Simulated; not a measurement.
# C: an energy map of one atom, part 2 of 3

The task, for C: map the energy of atom 1 (C) over a plane.

DFT LDA, scalar-relativistic, plane waves, PAW. Earlier steps stand in the parts before.

## Step 10: Point p = 0.000, q = 0.200

The input, input.yaml:

```yaml
crystal:
  lattice:
    - [1.2280263465, 0.7090013417, 3.3470108394]
    - [-1.2280263465, 0.7090013417, 3.3470108394]
    - [0.0, -1.4180026834, 3.3470108394]
  atoms:
    - { symbol: C, position: [0.2110144855, 0.2110144855, 0.0699710289] }
    - { symbol: C, position: [0.836, 0.836, 0.836] }
basis:
  ecutwfc: 420
kpoints:
  mp_grid: { grid: [12, 12, 12] }
hamiltonian:
  xc: lda
scf:
  occupations: { method: gaussian, width: 0.05 }
output:
  forces: true
  stress: true
  eigenvalues: true
```

Run with:

```sh
> dft run input.yaml --threads 1 --pin off --max-ram 2560MiB --backend cpu --events-out ev --progress --plain --runs-dir out
```

Standard output, shortened:

```text
Warning: RAYON_NUM_THREADS=1 ignored (pool sized by the plan → 1); use --threads N
[...]
Pseudopotentials: kind: paw
Pseudopotential: C, paw, valence charge 4, recommended cutoff 420 eV (normal), C.paw
Functional definition: SPW92
[...]
Crystal: 2 atoms, lattice volume = 17.485 Å³
Basis set: ecut = 420 eV, 329 PW (Γ), FFT grids on a1−a3, a2−a3, a3
Bands: 8, of which v1, the nominal top of the filled ones, is band 4 counted from 1 (3 counted from 0)
[...]
--- Forces (eV/Å), atoms counted from 1 ---
  atom   1  C      0.00000000    -7.74587463     0.69397117
  atom   2  C      0.00000000     7.74587463    -0.69397117
[...]
--- Stress (GPa, compression-positive) ---
       35.326264       0.000000       0.000000
        0.000000      -3.831319       3.587010
        0.000000       3.587010      -0.814742
  P = ⅓ Tr σ = 10.2267 GPa (102.267 kbar)
--- Band table (eV; the first three rows and the last of 476) ---
  k-point 0: bands = ["-12.7865", "0.0729", "0.9614", "7.1210", "10.6583", "11.3853", "18.4217", "19.2183"]
[...]
```

Run time: 3.4 s. Hardware: 1 thread of Intel Xeon at 2.70GHz, shared host; peak memory 0.36 GiB.

## Step 11: Changed: eigensolver.kind davidson, n_extra_bands 8

input.yaml, as its differences from that of step 10:

```diff
@@ -16,5 +16,7 @@
   occupations: { method: gaussian, width: 0.05 }
+  eigensolver: { kind: davidson }
+  n_extra_bands: 8
 output:
   forces: true
+  eigenvalues: true
   stress: true
-  eigenvalues: true
```

Run with:

```sh
> dft run input.yaml --threads 1 --pin off --max-ram 2560MiB --backend cpu --events-out ev --progress --plain --runs-dir out
```

Standard output, shortened:

```text
Warning: RAYON_NUM_THREADS=1 ignored (pool sized by the plan → 1); use --threads N
[...]
scf.n_extra_bands = 8 over 4 filled bands (N_el = 8.0): the run solves 12 bands
[...]
[... 3 set-up lines as earlier in the session ...]
[...]
Crystal: 2 atoms, lattice volume = 17.485 Å³
Basis set: ecut = 420 eV, 329 PW (Γ), FFT grids on a1−a3, a2−a3, a3
[...]
  atom   1  C      0.00000000    -7.74587372     0.69397145
  atom   2  C      0.00000000     7.74587372    -0.69397145
[...]
--- Stress (GPa, compression-positive) ---
       35.326382       0.000000       0.000000
        0.000000      -3.831169       3.587009
        0.000000       3.587009      -0.814711
  P = ⅓ Tr σ = 10.2268 GPa (102.268 kbar)
--- Band table (eV; the first three rows and the last of 476) ---
  k-point 0: bands = ["-12.7865", "0.0729", "0.9614", "7.1211", "10.6583", "11.3853", "18.4217", "19.2183", "20.0129", "28.8383", "31.4709", "33.6349"]
[...]
```

It took 5.7 s on 1 thread of Intel Xeon at 2.70GHz, shared host; peak memory 0.34 GiB.

| run | ending | energy change | pressure (GPa) | gap (eV) | force (eV/Å) | cycles | time |
| --- | --- | --- | --- | --- | --- | --- | --- |
| step 10 | converged | 0 | 10.2 | 0.00 | 7.78 | 6 | 3.4 s |
| variant | converged | 0.0 meV/atom | 10.2 | 0.00 | 7.78 | 6 | 5.7 s |

Energy and cycle count are those of the reference, so the change (solver and band count) left the result and the number of cycles as they were. Cost: 5.7 s against 3.4 s.

## Step 12: At p = -0.200, q = -0.100

input.yaml, as its differences from that of step 10:

```diff
@@ -6,3 +6,3 @@
   atoms:
-    - { symbol: C, position: [0.2110144855, 0.2110144855, 0.0699710289] }
+    - { symbol: C, position: [0.0590612796, 0.2219242349, 0.2110144855] }
     - { symbol: C, position: [0.836, 0.836, 0.836] }
```

Run with:

```sh
> dft run input.yaml --threads 1 --pin off --max-ram 2560MiB --backend cpu --events-out ev --progress --plain --runs-dir out
```

Standard output, shortened:

```text
[...]
SCF converged after 6 iterations
Free energy (F): -484.847064 eV
[...]
E sigma→0 (E₀):  -484.846982 eV
Entropy (-TS):   -0.000165 eV (-0.083 meV/atom)
Fermi energy:    6.919176 eV
[...]
--- Forces (eV/Å), atoms counted from 1 ---
  atom   1  C      7.66028577     3.21644666     0.65769936
  atom   2  C     -7.66028577    -3.21644666    -0.65769936
[...]
--- Stress (GPa, compression-positive) ---
       11.553647     -19.891273      -3.658337
      -19.891273      29.369623      -1.427890
       -3.658337      -1.427890      -0.877032
  P = ⅓ Tr σ = 13.3487 GPa (133.487 kbar)
--- Band table (eV; the first three rows and the last of 868) ---
  k-point 0: bands = ["-12.7976", "0.0422", "0.6534", "7.5324", "10.6713", "10.9889", "18.4695", "19.6028"]
[...]
```

Wall time 6.1 s (1 thread of Intel Xeon at 2.70GHz, shared host); peak memory 0.42 GiB.

## Step 13: Point p = -0.200, q = 0.100

input.yaml, as its differences from that of step 12:

```diff
@@ -6,3 +6,3 @@
   atoms:
-    - { symbol: C, position: [0.0590612796, 0.2219242349, 0.2110144855] }
+    - { symbol: C, position: [0.1060757651, 0.2689387204, 0.1169855145] }
     - { symbol: C, position: [0.836, 0.836, 0.836] }
@@ -20 +20,5 @@
   eigenvalues: true
+  write_density: true
+  write_potential: true
+  elf: true
+  volumetric_format: npy
```

Run with:

```sh
> dft run input.yaml --threads 1 --pin off --max-ram 2560MiB --backend cpu --events-out ev --progress --plain --runs-dir out
```

Standard output:

```text
Warning: RAYON_NUM_THREADS=1 ignored (pool sized by the plan → 1); use --threads N
basis.fft_grid_basis auto: the FFT boxes are laid along the combinations [[1, -1, 0], [0, 1, 0], [0, -1, 1]] of the cell's own vectors, 2.456, 3.635 and 2.456 Å long. The dense box has 18×25×18 points. Along the cell's own vectors, as sized, it would have 25×25×25, 1.93 times as many. basis.fft_grid_basis: typed keeps the cell's own vectors: state it where this run's energies or levels are differenced outside the engine with another run's, or held beside a run that keeps those vectors. Those combinations have planes normal to reciprocal vector 3, as the cell's own vectors have. Each planar average written beside output.write_density, output.write_potential has a row for each plane of the box: 18. The volumetric files lie along those combinations, not along the cell's own vectors: a cube or XSF file states them, and fields.json those of NumPy files.
Engine: dft, x86_64-unknown-linux-gnu
[... 3 set-up lines as earlier in the session ...]
  exchange = slater_x
  correlation = pw_c
Crystal: 2 atoms, lattice volume = 17.485 Å³
Basis set: ecut = 420 eV, 329 PW (Γ), FFT grids on a1−a2, a2, −a2+a3
Bands: 8, of which v1, the nominal top of the filled ones, is band 4 counted from 1 (3 counted from 0)
[... 2 set-up lines as earlier in the session ...]
k-points: 868 of 1728
Non-local potential: C, projectors of the file, l = 0: 2, l = 1: 2, l = 2: 1
PAW form: soft (Blöchl's): semilocal exchange-correlation on the pseudo side does not see the compensation charge
PAW frozen core: C, regenerated for the run's functional, and the local potential with it (the file was generated under x = pbe(κ = 0.804, μ = 0.2195149727645171), c = pbe(β = 0.06672455060314922))
PAW one-centre angular grid: C, 110 points (default); XC on 64 Gauss nodes
Initial density: superposition of atomic densities (neutral atoms: chi_scale 0, normalization atom), corrected by the library's trained network
Initial wavefunctions: pseudopotential atomic-orbital guess
Functional: x = slater, c = lda
SCF iter   1: F=—  HF=-484.333528 eV  |F-HF|=—  |Δ(HF+E_count)|=         —  Δρ=9.92e-3  dr2=1.24e-2  ethr=1.77e-3  ⟨swp⟩=3.9  Hψ=44797  notcnv=0
preconditioner: auto → none  [metal: Δε(μ)=0.013 eV  Ē_g=18.068 eV  σ=0.050 eV  W_gap=0.15  n_scr=2 (ndim 8)  ℏωp=25.1 eV  f_vac=0.015  D(μ)=0.24/eV (n_scr^D=0)  sad-step TF]
SCF iter   2: F=—  HF=-484.330504 eV  |F-HF|=—  |Δ(HF+E_count)|=   3.02e-3  Δρ=5.60e-3  dr2=4.55e-3  ethr=1.54e-4  ⟨swp⟩=1.0  Hψ=13895  notcnv=0
SCF iter   3: F=—  HF=-484.328958 eV  |F-HF|=—  |Δ(HF+E_count)|=   1.55e-3  Δρ=3.78e-4  dr2=1.83e-5  ethr=5.69e-5  ⟨swp⟩=2.4  Hψ=10659  notcnv=0
SCF iter   4: F=—  HF=-484.328960 eV  |F-HF|=—  |Δ(HF+E_count)|=   1.52e-6  Δρ=5.47e-5  dr2=3.08e-7  ethr=2.29e-7  ⟨swp⟩=2.4  Hψ=9217  notcnv=0
iter 5 did not close the SCF: its close was put off for the readings that it lacked (scf_convergence_deferred on its scf_iter line)
SCF iter   5: F=-484.328960 eV  HF=-484.328960 eV  |F-HF|=1.15e-8  |Δ(HF+E_count)|=   8.44e-8  Δρ=1.14e-5  dr2=1.59e-8  ethr=3.85e-9  ⟨swp⟩=2.4  Hψ=10410  notcnv=0
SCF iter   6: F=-484.328960 eV  HF=-484.328960 eV  |F-HF|=2.19e-11  |Δ(HF+E_count)|=   7.19e-9  Δρ=7.68e-7  dr2=6.76e-11  ethr=1.98e-10  ⟨swp⟩=5.7  Hψ=34882  notcnv=0
SCF 1 converged in 6 iterations: F = -484.328960 eV  dr2 = 6.76e-11
SCF converged after 6 iterations
Free energy (F): -484.328960 eV
Harris-Foulkes:  -484.328960 eV  (|F-HF|=2.19e-11)
Internal energy: -484.328884 eV  (E = F + TS)
E sigma→0 (E₀):  -484.328922 eV
Entropy (-TS):   -0.000076 eV (-0.038 meV/atom)
Fermi energy:    6.536013 eV
--- Per-component energies (eV) ---
  E_band       = -19.071828
  E_kinetic    = 185.398478
  E_local      = -318.295951  (includes V_loc(G=0)·N_el)
  E_nonlocal   = 58.967621
  E_hartree    = 94.898909
  E_xc         = -95.644940
  E_vxc        = -118.913073  (∫ρ·V_xc dr)
  E_paw        = -184.388159  (= ΣΔE_a)
  E_vpaw       = -16.026640  (= ΣTr[D̂ρ^β])
  E_aug_tail   = 0.000021  (compensation charges beyond the density's cutoff)
  E_ewald      = -225.390527
  E_core_change = 0.125665  (= ΣΔE_core)
  E_smearing   = -0.000076  (= −TS)
  E_closure    = 0.000000  (closes the sum)
  Σ components = -484.328960   (vs F -484.328960, Δ=0.00e0)
--- Forces (eV/Å), atoms counted from 1 ---
  atom   1  C     13.92455153    -7.72453968     0.51969179
  atom   2  C    -13.92455153     7.72453968    -0.51969179
  max |Σ_I F_I| component: 0.00e0 eV/Å
--- Stress (GPa, compression-positive) ---
       57.696593     -37.017384      -7.157142
      -37.017384      18.250883       3.992085
       -7.157142       3.992085      -0.798221
  P = ⅓ Tr σ = 25.0498 GPa (250.498 kbar)
--- Band table (eV; the first three rows and the last of 868) ---
  k-point 0: bands = ["-12.7999", "-0.0033", "0.9473", "7.3678", "10.6405", "10.9440", "17.5729", "18.6705"]
  k-point 1: bands = ["-12.6352", "0.1504", "0.6711", "6.4460", "10.7768", "11.3915", "18.0868", "18.3661"]
  k-point 2: bands = ["-12.1443", "-0.1319", "0.6418", "4.5680", "11.3164", "12.0990", "16.7411", "19.9363"]
  k-point 867: bands = ["-12.4807", "-2.0251", "0.9684", "7.3388", "10.9180", "16.5753", "17.5048", "18.7206"]
```

It took 13 s on 1 thread of Intel Xeon at 2.70GHz, shared host; peak memory 0.43 GiB.

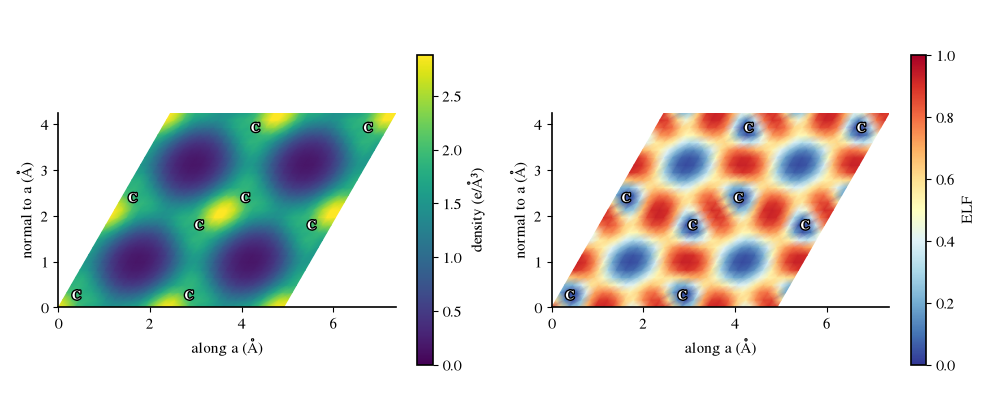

Density (left) and ELF (right) in a lattice plane of the grid's cell (edges 2.46 and 2.46 Å, at 0.492 of the third edge), which holds C. Only atoms in the plane are labelled. Both are smooth fields of the valence electrons: close to the nuclei they are not physical.

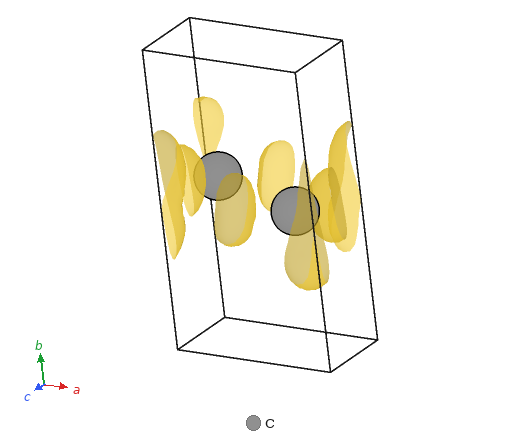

Surface of ELF = 0.85, drawn in one cell.

Maxima of ELF outside the ion cores: 0.93 on the C–C line, 0.7 Å from C; 0.92 between the atoms, 0.7 Å from C.

## Step 14: At p = -0.100, q = -0.200

input.yaml, as its differences from that of step 13:

```diff
@@ -6,3 +6,3 @@
   atoms:
-    - { symbol: C, position: [0.1060757651, 0.2689387204, 0.1169855145] }
+    - { symbol: C, position: [0.0762697756, 0.1577012533, 0.2580289711] }
     - { symbol: C, position: [0.836, 0.836, 0.836] }
@@ -20,5 +20 @@
   eigenvalues: true
-  write_density: true
-  write_potential: true
-  elf: true
-  volumetric_format: npy
```

Run with:

```sh
> dft run input.yaml --threads 1 --pin off --max-ram 2560MiB --backend cpu --events-out ev --progress --plain --runs-dir out
```

Standard output, shortened:

```text
[...]
SCF converged after 6 iterations
Free energy (F): -484.552582 eV
[...]
E sigma→0 (E₀):  -484.552328 eV
Entropy (-TS):   -0.000510 eV (-0.255 meV/atom)
Fermi energy:    6.687262 eV
[...]
--- Forces (eV/Å), atoms counted from 1 ---
  atom   1  C      2.31757930    12.56883709     0.56895029
  atom   2  C     -2.31757930   -12.56883709    -0.56895029
[...]
--- Stress (GPa, compression-positive) ---
       -2.360962      -9.499194      -1.060812
       -9.499192      63.165589      -6.520914
       -1.060813      -6.520914      -0.956263
  P = ⅓ Tr σ = 19.9495 GPa (199.495 kbar)
--- Band table (eV; the first three rows and the last of 868) ---
  k-point 0: bands = ["-12.8121", "0.0118", "0.8108", "7.4094", "10.6572", "10.9453", "18.1000", "18.5811"]
[...]
```

It took 7.4 s on 1 thread of Intel Xeon at 2.70GHz, shared host; peak memory 0.42 GiB.

## Step 15: Point p = -0.100, q = 0.000

input.yaml, as its differences from that of step 14:

```diff
@@ -6,3 +6,3 @@
   atoms:
-    - { symbol: C, position: [0.0762697756, 0.1577012533, 0.2580289711] }
+    - { symbol: C, position: [0.1232842612, 0.2047157388, 0.164] }
     - { symbol: C, position: [0.836, 0.836, 0.836] }
```

Run with:

```sh
> dft run input.yaml --threads 1 --pin off --max-ram 2560MiB --backend cpu --events-out ev --progress --plain --runs-dir out
```

Standard output, shortened:

```text
Warning: RAYON_NUM_THREADS=1 ignored (pool sized by the plan → 1); use --threads N
[...]
[... 3 set-up lines as earlier in the session ...]
[...]
Crystal: 2 atoms, lattice volume = 17.485 Å³
Basis set: ecut = 420 eV, 329 PW (Γ), FFT grids on a1−a3, a2−a3, a3
Bands: 8, of which v1, the nominal top of the filled ones, is band 4 counted from 1 (3 counted from 0)
[...]
--- Forces (eV/Å), atoms counted from 1 ---
  atom   1  C      5.43580993    -0.66585533     0.85271456
  atom   2  C     -5.43580993     0.66585533    -0.85271456
[...]
--- Stress (GPa, compression-positive) ---
        2.237755     -11.402857      -2.659075
      -11.402857       0.061408       0.298041
       -2.659076       0.298041      -0.584954
  P = ⅓ Tr σ = 0.5714 GPa (5.714 kbar)
--- Band table (eV; the first three rows and the last of 868) ---
  k-point 0: bands = ["-12.7326", "0.1772", "2.3952", "5.4184", "10.6221", "13.2480", "17.0983", "18.2798"]
[...]
```

Run time: 7.2 s. Hardware: 1 thread of Intel Xeon at 2.70GHz, shared host; peak memory 0.42 GiB.

(Part 2 of 3 ends here.)
